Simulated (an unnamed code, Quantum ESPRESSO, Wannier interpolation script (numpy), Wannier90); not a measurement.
# InSb: Hall conductivities by two programs, part 2 of 2

The same cell of InSb goes through two programs. Which numbers are robust?

unnamed code, and Quantum ESPRESSO with Wannier90; PBE, plane waves, spinors with spin–orbit coupling; Wannier interpolation.

So far. Step 4 (Berry-phase sums): On the meshes from coarse to fine the spin Hall component z:xy at 300 K reads 635, 653 and 665 (hbar/e) S/cm. The last step changes it by about 2 %, in the same direction as the step before and not much less, so it is still drifting. Step 5 (SCF on spinors, Quantum ESPRESSO): The run, held to time reversal, converged; its Fermi energy lies at 10.12 eV on this program's zero.

## Step 9: Sums over the zone

Level of this step: Wannier interpolation of PBE plane-wave DFT on spinors with spin-orbit coupling, PseudoDojo norm-conserving fully relativistic potentials; rigid bands, intrinsic parts (Wannier interpolation script (numpy)).

The same sums are made on Wannier90's model.

A script takes Wannier90's subspace and gauge as they are, with no iterations of its own, and reads the exact spin matrices. Pairs of states closer than 0.02 eV are damped in the spin and orbital sums (the key broadening serves the optics alone). Meshes are rounded to multiples of the Wannier mesh, and the results are averaged over the point group, which imposes its zeros and equalities. 

berry.in

```
seed = w
model = wannier90
reduce_mesh = true
fermi_energy = 10.11883
temperature = 300
threads = 2
electrons = 8
meshes = 30 30 30  65 65 65  95 95 95
outer_window = -1.24 21.05
frozen_window = -1.24 13.12
broadening = 0.1
plane = -0.0 -0.5 -0.5  0 1 0  0 0 1
plane_points = 61
node_window = 0.2
node_mesh = 14
```

Launch:

```
$ python berry.py berry.in
```

What it wrote:

```text
Wannier interpolation of Berry-phase quantities

 bands 26, functions 16, k-points 125 (5 5 5), neighbours 12
 states in the outer window: 16 to 24; frozen: 8 to 12
 subspace: Omega_I = 30.8104 A^2 [...]; least singular value of the projections 4.30e-01; [...]; share on the trial orbitals 0.9644
 total spread 45.5392 A^2
   n      centre (A)                     spread (A^2)
   1    2.9447    0.0000    0.8182     2.2322
   2    2.9447    0.0000    0.8182     2.2322
   3    2.9447    0.0000    0.8182     3.3638
   4    2.9447    0.0000    0.8182     3.3638
   5    2.9447    0.0000    0.9876     3.7400
   6    2.9447    0.0000    0.9876     3.7400
[...]
sums are averaged over 16 operations of the point group (8 with time reversal)
 Fermi level of the model for 8 electrons at 300 K: 10.1754 eV (+57 meV from the typed one)
 model ready after 4 s

 anomalous Hall conductivity at the Fermi level (S/cm)
   mesh            T = 0: yz          zx          xy    |  T: yz          zx          xy       seconds   points summed
   30   30   30          0.0         0.0         0.0  |         0.0         0.0         0.0       7.7     27000
   65   65   65          0.0         0.0         0.0  |         0.0         0.0         0.0       7.0     24500
   95   95   95          0.0         0.0         0.0  |         0.0         0.0         0.0      19.7     68750
 mesh 30 30 30: spin Hall z:xy x:yz y:zx     621.2     177.3     481.7; orbital   -1348.3    1185.4     -25.3; Nernst   0.000   0.000   0.000
 mesh 65 65 65: spin Hall z:xy x:yz y:zx     647.5     169.7     518.7; orbital   -1354.8    1218.7     -33.9; Nernst   0.000   0.000   0.000
 mesh 95 95 95: spin Hall z:xy x:yz y:zx     652.5     168.7     532.2; orbital   -1353.5    1220.7     -27.2; Nernst   0.000   0.000   0.000
 largest part removed by the averaging on the shifted mesh 30 30 30 (noise of model and mesh): ahc 1, shc 24, ohc 3

 at the Fermi level, T = 300 K: states below 8.000, density of states 0.834 /eV a cell
[...]
plasma energies xx yy zz (eV):    7.515    7.515    8.089
[...]
spin Hall conductivity ((hbar/e) S/cm); rows current, columns field
   x         0.0        0.0        0.0
             0.0        0.0      168.7
             0.0     -532.2        0.0
   y         0.0        0.0     -168.7
             0.0        0.0        0.0
           532.2        0.0        0.0
   z         0.0      652.5        0.0
          -652.5        0.0        0.0
             0.0        0.0        0.0
 orbital (atom-centred) Hall conductivity ((hbar/e) S/cm); rows current, columns field
   x         0.0        0.0        0.0
             0.0        0.0     1220.7
             0.0       27.2        0.0
   y         0.0        0.0    -1220.7
             0.0        0.0        0.0
           -27.2        0.0        0.0
   z         0.0    -1353.5        0.0
          1353.5        0.0        0.0
             0.0        0.0        0.0
 Berry curvature dipole D_ab:   0.0000   0.0608   0.0000   0.0608   0.0000   0.0000   0.0000   0.0000   0.0000

[...]
curvature map on 61 x 61 points: largest |Omega| x y z (A^2)      185.0      187.1      153.9

 touching points of neighbouring bands within 0.2 eV: 3 found (1 s; the search isn't exhaustive)
    k (fractional)              lower band  E-EF (eV)  Chern number
   0.3561   0.0248  -0.3561        9      -0.126 line or unresolved
   0.0169   0.3428  -0.0169        9       0.151 line or unresolved
   0.3443   0.0170  -0.0170        9       0.129 line or unresolved

 done after 40 s
```

The job ended after 41 s (2 threads of Arm Neoverse V2, shared host; peak memory 0.17 GiB).

Counting electrons on the dense mesh moves the Fermi energy by +57 meV from the typed one; the mesh and smearing of the self-consistent run and the miss of the model all enter. All sums of the script use the moved value.

The model follows the run's bands within 1.5 eV of the Fermi energy to 39 meV r.m.s. and 102 meV at worst, inside the 50 and 400 meV that were set as limits.

On the meshes from coarse to fine the spin Hall component z:xy at 300 K reads 621, 648 and 652 (hbar/e) S/cm. The last step changes it by under 1 %, so at the Fermi energy the sum has settled for this model.

## Step 10: The two chains compared

Potentials: PAW in the unnamed code, norm-conserving in Quantum ESPRESSO. Cutoffs 420 and 925.2 eV, self-consistent meshes 7×7×7 and 7×7×7, smearing 0.05 and 0.05 eV.

| quantity | unnamed code | Quantum ESPRESSO |
| --- | --- | --- |
| spin Hall conductivity ((hbar/e) S/cm) | 665 | 652 |
| miss along the path near the Fermi energy, r.m.s. (eV) | 0.03510 | 0.0388 |

The runs together, line z:xy. The spin Hall conductivity, z:xy by shift of the Fermi energy, zero at the neutral filling; values in (hbar/e) S/cm:

| shift of the Fermi energy (eV) | unnamed code | Quantum ESPRESSO |
| --- | --- | --- |
| -1.50 | 797 | 826 |
| -1.25 | 944 | 949 |
| -1.00 | 936 | 879 |
| -0.75 | 790 | 730 |
| -0.50 | 764 | 745 |
| -0.25 | 697 | 686 |
| 0.00 | 665 | 652 |
| 0.25 | 636 | 618 |
| 0.50 | 406 | 374 |
| 0.75 | 129 | 113 |
| 1.00 | 85.4 | 88.9 |
| 1.25 | 144 | 211 |
| 1.50 | 393 | 464 |

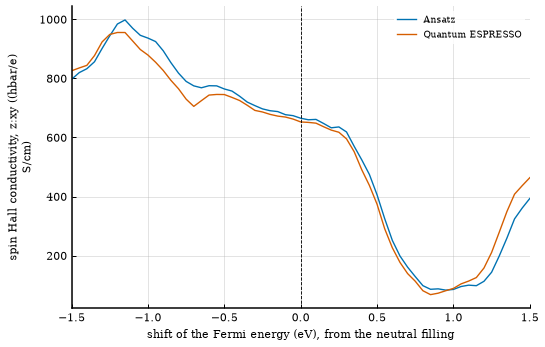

Spin Hall conductivity, z:xy, plotted against shift of the Fermi energy.

## Step 11: By hand

The volume an atom is 28.38 Å³, and its cube root, d = 3.05 Å, serves as a length scale. One conductance quantum over that length gives (e²/h)/d = 3.874×10⁻⁵ S / 3.05×10⁻⁸ cm = 1270 S/cm. The computed 652 (ħ/e) × S/cm is 0.51 of that. For a sample with a resistivity of 50 μΩ cm (σ = 2×10⁴ S/cm, a value assumed for the example) the spin Hall angle, θ = (2e/ħ) σ_s/σ, would be 2 × 652/20000 = 6.5 %; authors who leave out the factor 2 quote half of that.

## Step 12: Summary of results

```yaml
spin_hall_conductivity_dft: 665 (hbar/e) S/cm
spin_hall_conductivity_quantum_espresso: 652 (hbar/e) S/cm
```

The spin Hall conductivities, 665 and 652, differ by 2.0 % of the larger. Over the scan the two curves (z:xy) lie furthest apart at a shift of 1.35 eV (259 against 349), which is 9.0 % of the larger curve's peak. Both models are summed by one script on like meshes, so this tests the states and the Wannier functions, not the sum. The spin operators differ too: projected for the unnamed code, exact for Quantum ESPRESSO. postw90, at 0 K, on coarse meshes and at the typed Fermi energy (-57 meV from the one used above), gives a spin Hall component z:xy of 589 on 25×25×25; sums at 0 K on such meshes scatter, so these are rough checks. The orbital Hall values in the logs, -1291 and -1354, use the same shells but different trial orbitals. Only the intrinsic part is computed; wherever there are carriers, scattering adds side-jump and skew parts of either sign. The cell comes from a database of computed structures and need not be a phase that has been made.

[Logs and program files are shortened in this print: banners, set-up blocks, solver, clock and traceback lines can be left out without a mark of their own.]

[Logs are printed without paths, hosts, clocks, repeated set-up lines and the standing remarks that a program may print on its own settings, such as how far it seeks lower states.]

[Hosts, paths, dates, database ids (printed as entryN), source tags and the programs' standing remarks are cut or masked in the printed files.]

[Where a cell is said to come from a database of computed structures, the database is the Materials Project.]

[Lattice constants of own cells that a recipe calls measured were typed without a cited source.]

[This study's Quantum ESPRESSO runs used version 7.5.]
